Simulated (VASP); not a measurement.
# Electron bands of BiTeBr

BiTeBr, trigonal, space group P3m1 (No. 156); a = 4.310 Å and c = 6.808 Å. These bands were taken from an r²SCAN calculation by VASP (a plane-wave cutoff of 350 eV and 6 × 6 × 4 k-points). Dots are the computed points. Zero is the top of the valence band.

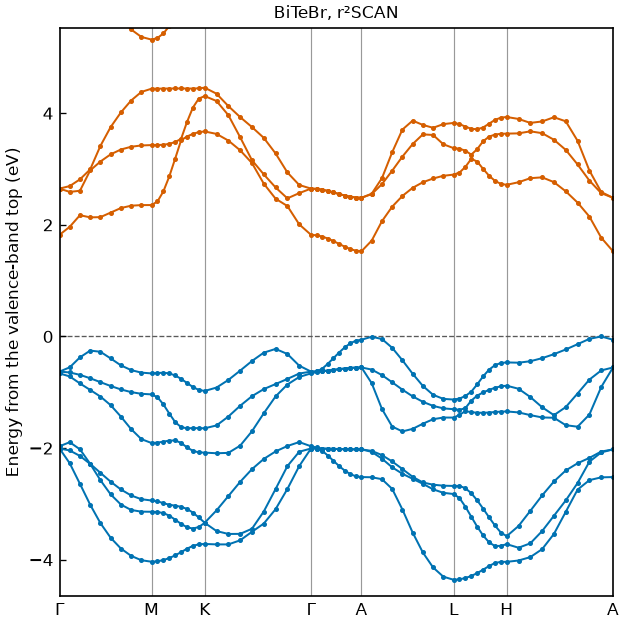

Along this path the valence-band top lies between A and H (about 11 % of the way from A) and the conduction-band bottom at A. The gap between them is 1.53 eV and indirect; the smallest vertical gap is 1.59 eV, at A. Another maximum, between A and L (about 11 % of the way from A), lies only 5 meV lower. The top valence bands (6 of them) reach down to −4.4 eV. The run leaves out spin–orbit coupling, which for Bi and Te splits and shifts bands noticeably.

| point | highest filled (eV) | lowest empty (eV) | difference (eV) |
| --- | --- | --- | --- |
| Γ | −0.63 | 1.82 | 2.45 |
| M | −0.66 | 2.35 | 3.02 |
| K | −0.98 | 3.67 | 4.65 |
| A | −0.06 | 1.53 | 1.59 |
| L | −1.13 | 2.90 | 4.03 |
| H | −0.46 | 2.72 | 3.18 |

Cost of the run (VASP, SCF and bands, r2SCAN, BiTeBr, 3 atoms, k-mesh 6×6×4, cutoff 350 eV): 2.4 min of wall time on 4 MPI ranks of Intel Xeon Platinum 8375C at 2.90GHz (Ice Lake), shared host.
